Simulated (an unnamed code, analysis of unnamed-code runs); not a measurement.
# V_O (site 2) in Li2Si2O5 (Ccc2): charge-transition levels and formation energies

Aim: at which Fermi levels does V_O (site 2) in Li2Si2O5 (Ccc2) change its charge? The model is a cell of 72 host atoms with 1 O taken out.

Calculated with the unnamed code; place-levels on LDA runs: charge-transition levels and formation energies with image-charge correction and potential alignment at the atomic sites.

**1. The structure**

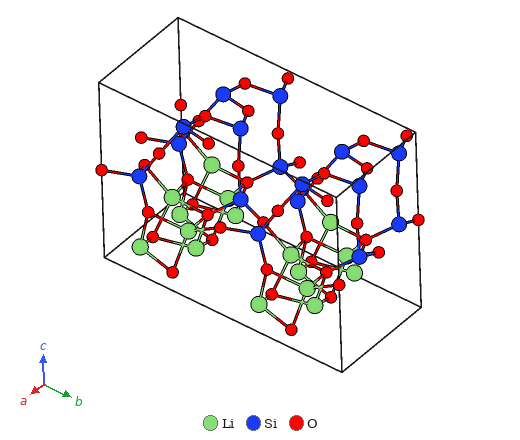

The starting structure, seen slightly off an axis (lithium green, silicon blue, oxygen red). Bonds to atoms that aren't drawn are left out. Some periodic images of atoms are drawn too.

The cell holds 71 atoms: 16 Li, 16 Si and 39 O. Cell: a = 9.450 Å, b = 11.469 Å, c = 7.798 Å, α = 111.6°, β = 90.0°, γ = 90.0°. It derives from Li2Si2O5 (space group Ccc2). Nearest the centre at fractional (0.533, 0.269, 0.273): Si44 at 1.65 Å, Si6 at 1.65 Å, Li2 at 2.00 Å, O51 at 2.61 Å, O16 at 2.61 Å, O31 at 2.63 Å, O48 at 2.65 Å, O47 at 2.65 Å.

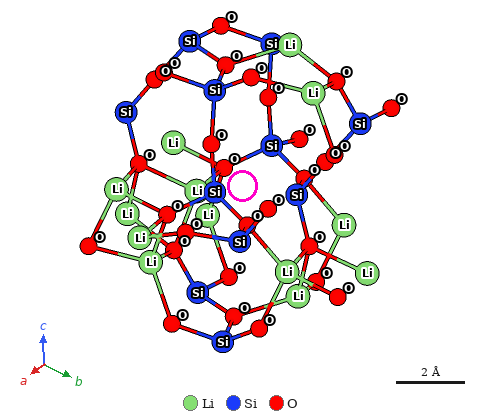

The atoms within 5 Å of the centre. A ring marks the centre wherever it is empty.

Structure file:

```xyz
71
Lattice="0.0000 0.0000 9.4501 -11.4688 0.0000 0.0000 2.8672 -7.2513 0.0000" Properties=species:S:1:pos:R:3 pbc="T T T"
Li    1.9984   -6.4271    1.9117
Li   -0.8688   -0.8242    4.2743
Li   -1.9984   -6.4271    4.2743
Li   -4.8656   -0.8242    1.9117
Si    0.8991   -5.1176    4.2787
Si   -3.7663   -2.1338    4.2787
Si   -0.8991   -5.1176    1.9162
Si   -1.9681   -2.1338    1.9162
O    -1.9116   -6.2326    2.3835
O    -4.7788   -1.0188    0.0209
O    -1.4336   -3.6257    2.2002
O    -0.9556   -1.0188    2.3835
O     1.4336   -3.6257    4.5627
O    -2.3073   -1.9768    0.3132
O     0.5599   -5.2745    2.6757
O    -3.4271   -1.9768    2.6757
O    -0.5599   -5.2745    0.3132
O     1.9116   -6.2326    0.0209
Li   -3.7360   -6.4271    1.9117
Li   -6.6032   -0.8242    4.2743
Li   -7.7328   -6.4271    4.2743
Li  -10.6000   -0.8242    1.9117
Si   -4.8353   -5.1176    4.2787
Si   -9.5007   -2.1338    4.2787
Si   -6.6335   -5.1176    1.9162
Si   -7.7025   -2.1338    1.9162
O    -7.6460   -6.2326    2.3835
O   -10.5132   -1.0188    0.0209
O    -7.1680   -3.6257    2.2002
O    -6.6900   -1.0188    2.3835
O    -4.3008   -3.6257    4.5627
O    -8.0418   -1.9768    0.3132
O    -5.1746   -5.2745    2.6757
O    -9.1615   -1.9768    2.6757
O    -6.2943   -5.2745    0.3132
O    -3.8228   -6.2326    0.0209
Li    1.9984   -6.4271    6.6368
Li   -0.8688   -0.8242    8.9993
Li   -1.9984   -6.4271    8.9993
Li   -4.8656   -0.8242    6.6368
Si    0.8991   -5.1176    9.0037
Si   -3.7663   -2.1338    9.0037
Si   -0.8991   -5.1176    6.6412
Si   -1.9681   -2.1338    6.6412
O    -1.9116   -6.2326    7.1085
O    -4.7788   -1.0188    4.7460
O    -1.4336   -3.6257    6.9253
O    -0.9556   -1.0188    7.1085
O     1.4336   -3.6257    9.2878
O     0.5599   -5.2745    7.4008
O    -3.4271   -1.9768    7.4008
O    -0.5599   -5.2745    5.0383
O     1.9116   -6.2326    4.7460
Li   -3.7360   -6.4271    6.6368
Li   -6.6032   -0.8242    8.9993
Li   -7.7328   -6.4271    8.9993
Li  -10.6000   -0.8242    6.6368
Si   -4.8353   -5.1176    9.0037
Si   -9.5007   -2.1338    9.0037
Si   -6.6335   -5.1176    6.6412
Si   -7.7025   -2.1338    6.6412
O    -7.6460   -6.2326    7.1085
O   -10.5132   -1.0188    4.7460
O    -7.1680   -3.6257    6.9253
O    -6.6900   -1.0188    7.1085
O    -4.3008   -3.6257    9.2878
O    -8.0418   -1.9768    5.0383
O    -5.1746   -5.2745    7.4008
O    -9.1615   -1.9768    7.4008
O    -6.2943   -5.2745    5.0383
O    -3.8228   -6.2326    4.7460
```

Screening for the image-charge correction: ε∞ = (2.52, 2.54, 2.57), ε0 = (5.05, 4.97, 5.61), from a response run on this crystal (DFPT, PBEsol) at that run's own cell.

The cell's shortest repeat is 7.8 Å.

**2. Charge states**

A transition level is the Fermi level at which two charge states cost the same, so each charge needs its own total energy, at its own relaxed structure.

Each atom starts 0.08 Å or so off its site in a random direction. Forces are taken at the zone centre alone. The cell holds 1 electron fewer than the neutral one, with a uniform background that keeps it neutral on the whole. The electron count is odd, so at least one spin is unpaired; this run locks the moment at 1 μB.

The sampling was tested on the host first: at the k-points planned (1x1x1 Gamma-centred) its energy lies 0.002 eV an atom from the dense-mesh value, under the bound of 0.02 eV set for this test; that bounds the host's error, not the defect's.

One state's input; the others differ in charge, spin, start and seed, and in occupations where the table says so.

File qp1_M1.relax_smeared/input.yaml:

```yaml
crystal:
  lattice:
    - [0.0, 0.0, 4.72505638]
    - [-5.73440358, 0.0, 0.0]
    - [2.86720179, -7.25132004, 0.0]
  atoms:
    - { symbol: Li, position: [0.40459393, 0.09467187, 0.88633699] }
    - { symbol: Li, position: [0.90459393, 0.20833488, 0.11366301] }
    - { symbol: Li, position: [0.90459393, 0.79166512, 0.88633699] }
    - { symbol: Li, position: [0.40459393, 0.90532813, 0.11366301] }
    - { symbol: Si, position: [0.90553177, 0.19607674, 0.70574114] }
    - { symbol: Si, position: [0.90553177, 0.80392326, 0.29425886] }
    - { symbol: Si, position: [0.40553177, 0.5096644, 0.70574114] }
    - { symbol: Si, position: [0.40553177, 0.4903356, 0.29425886] }
    - { symbol: O, position: [0.50443221, 0.76311, 0.85950602] }
    - { symbol: O, position: [0.00443221, 0.90360398, 0.14049398] }
    - { symbol: O, position: [0.46564433, 0.5, 0.5] }
    - { symbol: O, position: [0.50443221, 0.23689, 0.14049398] }
    - { symbol: O, position: [0.96564433, 0.0, 0.5] }
    - { symbol: O, position: [0.06628727, 0.53867542, 0.27261196] }
    - { symbol: O, position: [0.56628727, 0.26606347, 0.72738804] }
    - { symbol: O, position: [0.56628727, 0.73393653, 0.27261196] }
    - { symbol: O, position: [0.06628727, 0.46132458, 0.72738804] }
    - { symbol: O, position: [0.00443221, 0.09639602, 0.85950602] }
  supercell: [2, 2, 1]
  defects: [{ vacancy: 49 }]
total_charge: 1
basis:
  ecutwfc: 420
  xc_grid: 2
hamiltonian:
  xc: lda
kpoints:
  mp_grid: { grid: [1, 1, 1] }
magnetization:
  spin_polarized: true
  initial_magnetization: 1
  spin_locking: { lock_magnetization: hard }
scf:
  occupations: { method: fermi_dirac, width: 0.01 }
  max_iter: 100
output:
  forces: true
  charged_corrections: { epsilon: [2.52, 2.54, 2.57], static_epsilon: [5.05, 4.97, 5.61] }
relax:
  f_tol: 0.01
  max_steps: 80
  random_displacement: { amplitude: 0.08, seed: 7 }
checkpoint:
  write: "../qp1_M1.relax_smeared.run"
  compress: false
  write_wavefunctions: true
  write_every: 100000
```

Run with:

```
dft run input.yaml --threads 4 --pin off --max-ram 7536MiB --backend cpu --events-out ev --progress --plain --runs-dir out
```

The run of this state that the levels use, under LDA:

File qp1_M1.point/input.yaml:

```yaml
crystal:
  checkpoint: "../qp1_M1.relax_smeared.run"
  host: checkpoint
total_charge: 1
basis:
  ecutwfc: 420
  xc_grid: 2
hamiltonian:
  xc: lda
kpoints:
  mp_grid: { grid: [1, 1, 1] }
magnetization:
  spin_polarized: true
  initial_magnetization: 1
  spin_locking: { lock_magnetization: hard }
scf:
  occupations: { method: fermi_dirac, width: 0.01 }
  max_iter: 100
output:
  forces: true
  eigenvalues: true
  charged_corrections:
    epsilon: [2.52, 2.54, 2.57]
    static_epsilon: [5.05, 4.97, 5.61]
    defect_position: [0.533144, 0.269338, 0.272612]
  eigenstates: { localisation: true }
  populations: true
  efg: {}
  band_densities: [{ bands: [v1, v1] }, { bands: [c1, c1] }]
  write_density: true
  write_potential: true
  volumetric_format: npy
  elf: true
checkpoint:
  write: "../qp1_M1.point.run"
  compress: false
  write_wavefunctions: false
  write_every: 100000
```

Relaxations under LDA at the zone centre alone; times on 4 threads of AMD EPYC 9R45, shared host:

| charge | moment (μB) | occupations | outcome | steps | largest displacement against the far atoms (Å) | time |
| --- | --- | --- | --- | --- | --- | --- |
| +1 | 1 | fermi-dirac | converged | 11 | 0.33 | 30 s |
| 0 | 0 | fermi-dirac | converged | 9 | 0.37 | 12 s |

Single points under LDA at the zone centre alone; times on 4 threads of AMD EPYC 9R45, shared host:

| charge | moment (μB) | occupations | outcome | time |
| --- | --- | --- | --- | --- |
| +1 | 1 | fermi-dirac | converged | 8.2 s |
| 0 | 0 | fermi-dirac | converged | 2.4 s |

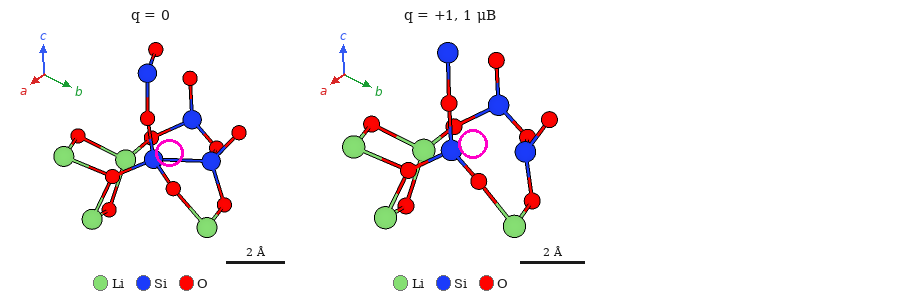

The structures near the centre after relaxation with LDA, by charge. A ring marks the centre wherever it is empty.

Distances (Å) from the ideal centre to the nearest atoms after relaxation with LDA:

| charge | moment (μB) | 1. | 2. | 3. | 4. | 5. | 6. |
| --- | --- | --- | --- | --- | --- | --- | --- |
| 0 | 0 | Si 1.39 | Si 1.49 | Li 2.13 | O 2.31 | O 2.39 | O 2.47 |
| +1 | 1 | Si 1.58 | Si 1.68 | Li 2.20 | O 2.37 | O 2.48 | O 2.49 |

**3. Placing the levels, LDA**

A charged cell interacts with its images and the background, and its potential has another zero than the host's. place-levels removes the first by a point-charge model, screened by the static dielectric constant since the ions have relaxed around the charge, and the second by comparing potentials at atoms far from the defect.

The host is a run of the defect-free crystal in the same cutoffs, grids and k-points, so that basis and sampling errors cancel in part in the differences. The host is run in a cell of 18 atoms on a matching mesh. Its band edges are searched through the zone by a band path, so the gap is smaller than, or equal to, that on the mesh. Chemical potentials are energies per atom of O (O2 molecule), run with the same functional and cutoff.

File levels.point.yaml:

```yaml
host:
  run: host.point.run
states: [qp1_M1.point.run, q0.point.run]
geometry_from:
  qp1_M1.point.run: qp1_M1.relax_smeared.run
  q0.point.run: q0.relax_smeared.run
  host.point.run: host.relax.run
chemical_potentials:
  O:
    energy: -552.351713
    dataset: "<sha256 of the dataset>"
epsilon: [2.52, 2.54, 2.57]
static_epsilon: [5.05, 4.97, 5.61]
vertical:
  - { from: qp1_M1.point.run, to: qp1_M1.point_neutral.run }
```

Run with:

```
dft place-levels levels.point.yaml -- --threads 4 --pin off --max-ram 7536MiB
```

Numbers of over 12 decimals in the logs are rounded to 6 here.

Log:

```text
[... repeated set-up lines and file paths are left out, and long positions are rounded to six places ...]
(+1/0) 0.390 eV above the valence edge, 4.894 eV under the conduction edge
formation energy of charge +1: +5.647 eV with the Fermi level at the valence edge
formation energy of charge 0: +6.037 eV with the Fermi level at the valence edge
vertical +1 to 0: no energy, since no alignment is typed
  the change from vertical[0].from (qp1_M1.point.run) to vertical[0].to (qp1_M1.point_neutral.run): by its potential at epsilon [2.52, 2.54, 2.57] it stands at 0.567 0.317 0.269, with an rms radius of about 1.8 Å (1.2 1.1 0.7 Å across the planes of the cell's [...]
  edges by lda, gap 5.284 eV; the host is sampled to repeats of 7.80 Å
  the defect's cells are sampled to repeats of 7.80 Å, like sampling
  charge +1: -34714.3293 eV with its correction of +0.292 eV, at epsilon [5.05, 4.97, 5.61], aligned at sites: -0.1233 eV, mean over 52 atomic sites at or beyond 3.90 Å from the host's site at [0.5332, 0.2692, 0.2736] by the defect at [0.5331, 0.2693, [...]
  charge 0: +0.000 eV for its dipole among its images, +0.002 omitted
  of states[0] (qp1_M1.point.run): its only k-point is the zone centre, where a defect's energies can be off by tenths of an eV or more: see "From the zone centre to a mesh" in the quickstart; [...]
  of states[1] (q0.point.run): its only k-point is the zone centre, where a defect's energies can be off by tenths of an eV or more: see "From the zone centre to a mesh" in the quickstart; [...]
  of vertical[0].from (qp1_M1.point.run): its only k-point is the zone centre, where a defect's energies can be off by tenths of an eV or more: see "From the zone centre to a mesh" in the quickstart; [...]
  of vertical[0].to (qp1_M1.point_neutral.run): its only k-point is the zone centre, where a defect's energies can be off by tenths of an eV or more: see "From the zone centre to a mesh" in the quickstart; [...]
```

Elapsed: 0.15 s, on 4 threads of AMD EPYC 9R45, shared host.

Levels between the charges placed, in eV above the valence top:

|  | gap (eV) | (+1/0) |
| --- | --- | --- |
| LDA | 5.28 | 0.39 |

Corrections by state:

| charge | moment (μB) | image terms and alignment (eV) | band filling (eV) | ε used | over the lowest of its charge, as the program ranks them, band filling apart (eV) |
| --- | --- | --- | --- | --- | --- |
| +1 | 1.0 | 0.292 | - | principal values (4.97, 5.05, 5.61) | 0.000 |
| 0 | 0.0 | 0.000 | - | - | 0.000 |

The charged structures listed were also run neutral, and place-levels reads from each pair, by the potential or the spins, how wide the charge is by which they differ; that can be the carrier of either run.

| charge | rms radius (Å) | spread where it is widest against the cell (Å) | wide from (Å) | reading |
| --- | --- | --- | --- | --- |
| +1 | 1.8 | 1.23 | 1.64 | narrow |

The neutral runs of these pairs need not share the spin of the lowest neutral state, and very wide values only mean spread over the cell.

From the program's caveats on the states, each cut to its opening words:

- charge +1 (1 μB), 0: its only k-point is the zone centre, where a defect's energies can be off by tenths of an eV or more
- charge +1 (1 μB): its displacements don't fall off away from the defect: farther atoms stand 0.042 Å off the host's places
- charge 0: its displacements don't fall off away from the defect: farther atoms stand 0.049 Å off the host's places

Chemical potentials of the elements' reference phases, run alike. Formation energy by charge state (elemental references; gap 5.28 eV):

| charge | at valence top (eV) | at conduction bottom (eV) | correction included (eV) |
| --- | --- | --- | --- |
| +1 | 5.65 | 10.93 | 0.29 |
| 0 | 6.04 | 6.04 | 0.00 |

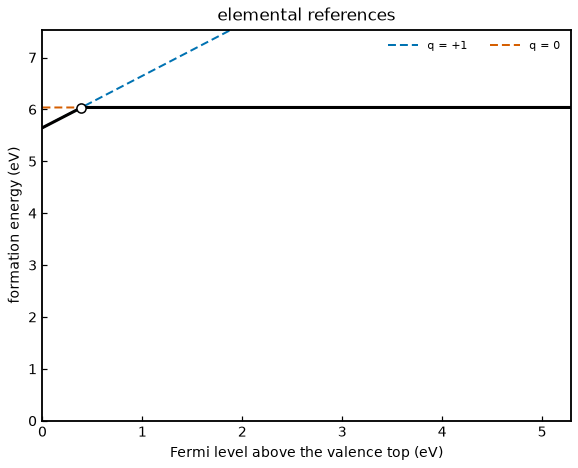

Formation energy against Fermi level; the thick line follows the lowest charge state and circles mark the transition levels.

The charge transition levels (eV, zero at the valence-band top of the host):

|  | conduction bottom | valence top |
| --- | --- | --- |
| V_O2 | 5.28 | 0.00 |

|  | level | energy (eV) |
| --- | --- | --- |
| V_O2 | (+1/0) | 0.39 |

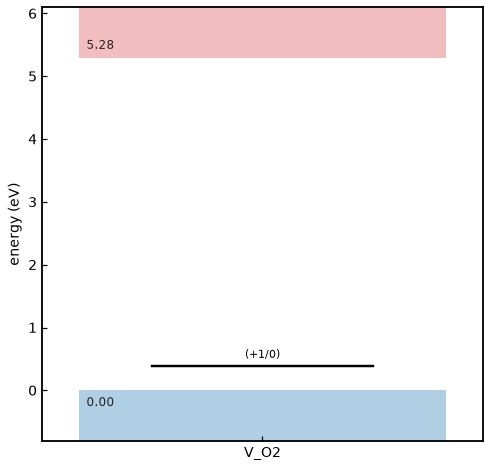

Charge transition levels. Shaded: valence and conduction bands.

**4. Results**

```yaml
gap_of_the_host: 5.28 eV (LDA)
level_plus_1_over_0: 0.39 eV above the valence top
lowest_of_the_charges_placed_just_above_the_valence_top_0p02_ev: +1
lowest_of_the_charges_placed_just_below_the_conduction_bottom_0p02_ev: 0
lowest_formation_energy_at_mid_gap_of_the_charges_run_elemental_references: 6.04 eV
```

**Reading.** Of the charges placed (0 and +1), the lowest changes at 0.39 eV (+1/0) above the valence top, in a gap of 5.28 eV. Charges above +1 and below 0 were not placed, so these runs say nothing of levels that involve them. States placed: +1 at 1 μB; 0 at 0 μB. Other spin states or structures, where not listed, weren't placed. What this leaves open: sampling at the zone centre alone can move energies of charged and open-shell states by tenths of an eV or more in cells of this size; the images are only 7.8 Å apart; LDA makes the gap too small and tends to spread out bound carriers; where a gas molecule sets a chemical potential or the host's formation energy, its binding is uncorrected.

[Logs are printed without paths, hosts, clocks, repeated set-up lines and the standing remarks that a program may print on its own settings, such as how far it seeks lower states.]

[Hosts, paths, dates, database ids (printed as entryN), source tags and the programs' standing remarks are cut or masked in the printed files.]

[Where a table of states has a column of steps, it counts the stored structures, which are thinned; the runs took as many ionic steps or more.]

[A defect's name tells the site on which it was built; relaxed atoms can leave that site.]

[For some hosts the program warned that the k-mesh of the response run may be too coarse for force constants and the static dielectric constant; such warnings are not shown here.]
